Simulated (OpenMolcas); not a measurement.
# CHFO (formyl fluoride): HF/def2-TZVP

What is the vertical ionisation energy of CHFO (formyl fluoride) at HF/def2-TZVP? 

The results are computed with OpenMolcas 26.06.

**Measured values to compare with.**

NIST CCCBDB quotes, for the gas: dipole moment 2.02 D.

How close the calculation comes is told below.

**1. The molecule**

CHFO has 4 atoms, charge 0, and is taken as a singlet. As SMILES, `O=CF`. The coordinates come from a PBE0-D4/def2-TZVP relaxation.

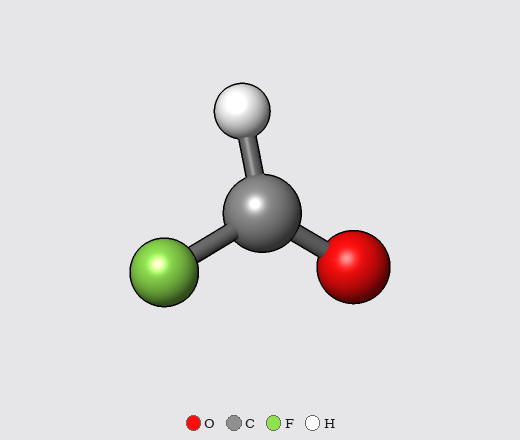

Viewed from a chosen angle; oxygen red, carbon grey, fluorine green, hydrogen white.

**2. The energy at HF/def2-TZVP**

File geom.xyz:

```xyz
4

O     -0.889340     0.201180     0.827740
C     -0.046400     0.067520     0.021620
F      0.585200    -1.091810    -0.181820
H      0.350540     0.823120    -0.667550
```

File job.inp:

```
* CHFO Hartree-Fock

&gateway
 baslib = $CurrDir
 coord = geom.xyz
 basis = def2-TZVP
 group = NoSym

&seward

&scf
 prorbitals = 1 1
```

The basis set def2-TZVP is read from a file made from the Basis Set Exchange's data (not shown).

Command:

```sh
$ export MOLCAS_MEM=1860
$ pymolcas job.inp > job.log
```

Standard output:

```text
--- Start Module: gateway ---
[...]
--- Stop Module: gateway /rc=_RC_ALL_IS_WELL_ ---
--- Start Module: seward ---
[...]
      Basis functions           99
--- Stop Module: seward /rc=_RC_ALL_IS_WELL_ ---
[...]
--- Start Module: scf ---
[...]
       Convergence after  12 Iterations
[...]
::    Total SCF energy                               -212.8435517796
[...]
      Total spin, S                                     0.0000000000
[...]
      Total electronic charge=   24.000000
      Total            charge=   -0.000000
[...]
      Dipole Moment (debye):
      Origin of the operator (angstrom)=   -0.0690   -0.3309    0.1952
                   X=  1.2497E+00               Y=  1.2079E+00               Z= -1.7269E+00           Total=  2.4501E+00
      Quadrupole Moment (debye*angstrom):
[...]
--- Stop Module: scf /rc=_RC_ALL_IS_WELL_ ---
[...]
```

Wall time 8.4 s (1 thread of Arm Neoverse V1, shared host); peak memory 0.55 GiB.

**3. The doublet cation, same level**

geom.xyz is that of step 2.

File job.input:

```
&GATEWAY
  BasLib=$CurrDir
  Coord=geom.xyz
  Basis=def2-TZVP
  Group=NoSym

&SEWARD

&SCF
  UHF
  Charge=1
  Spin=2
  PrOrbitals=1 1
```

The basis set def2-TZVP is read from a file made from the Basis Set Exchange's data (not shown).

Command:

```sh
$ export MOLCAS_MEM=1860
$ pymolcas job.input > job.log
```

Standard output:

```text
--- Start Module: gateway ---
[...]
--- Stop Module: gateway /rc=_RC_ALL_IS_WELL_ ---
--- Start Module: seward ---
[...]
      Basis functions           99
--- Stop Module: seward /rc=_RC_ALL_IS_WELL_ ---
[...]
--- Start Module: scf ---
[...]
       Convergence after  20 Iterations
[...]
::    Total SCF energy                               -212.4351347361
[...]
      Total spin, S                                     0.5102700420
[...]
      Total electronic charge=   23.000000
      Total            charge=    1.000000
[...]
      Dipole Moment (debye):
      Origin of the operator (angstrom)=   -0.0690   -0.3309    0.1952
                   X= -2.1710E-01               Y=  2.9888E+00               Z= -9.0968E-01           Total=  3.1317E+00
      Center of Charge (angstrom)
[...]
--- Stop Module: scf /rc=_RC_ALL_IS_WELL_ ---
[...]
```

Run time: 12 s. Hardware: 1 thread of Arm Neoverse V1, shared host; peak memory 0.55 GiB.

**4. What came out**

Level: HF/def2-TZVP.

| quantity | value |
| --- | --- |
| singlet CHFO: total energy | -212.84355 Eh |
| singlet CHFO: dipole moment | 2.45 D |
| singlet CHFO: HOMO energy | -13.96 eV |
| singlet CHFO: LUMO energy | 3.50 eV |
| singlet CHFO: HOMO–LUMO gap | 17.47 eV |
| doublet cation: total energy | -212.43513 Eh |
| doublet cation: HOMO energy (highest over α and β) | -25.50 eV |
| doublet cation: LUMO energy (lowest over α and β) | -8.75 eV |
| doublet cation: ⟨S²⟩ | 0.771 |
| vertical ionisation energy (to the doublet cation) | 11.114 eV |

In words: The vertical ionisation energy comes to 11.11 eV (1072 kJ/mol). −ε(HOMO) before ionisation, 13.96 eV, is 2.85 eV above this ionisation energy. Mulliken charges (singlet CHFO) run from -0.35 on O1 to +0.46 on C2; they depend strongly on the basis. At HF/def2-TZVP: The measured dipole moment is 2.02 D (NIST CCCBDB); the computed value is 0.43 D (21 %) too high.
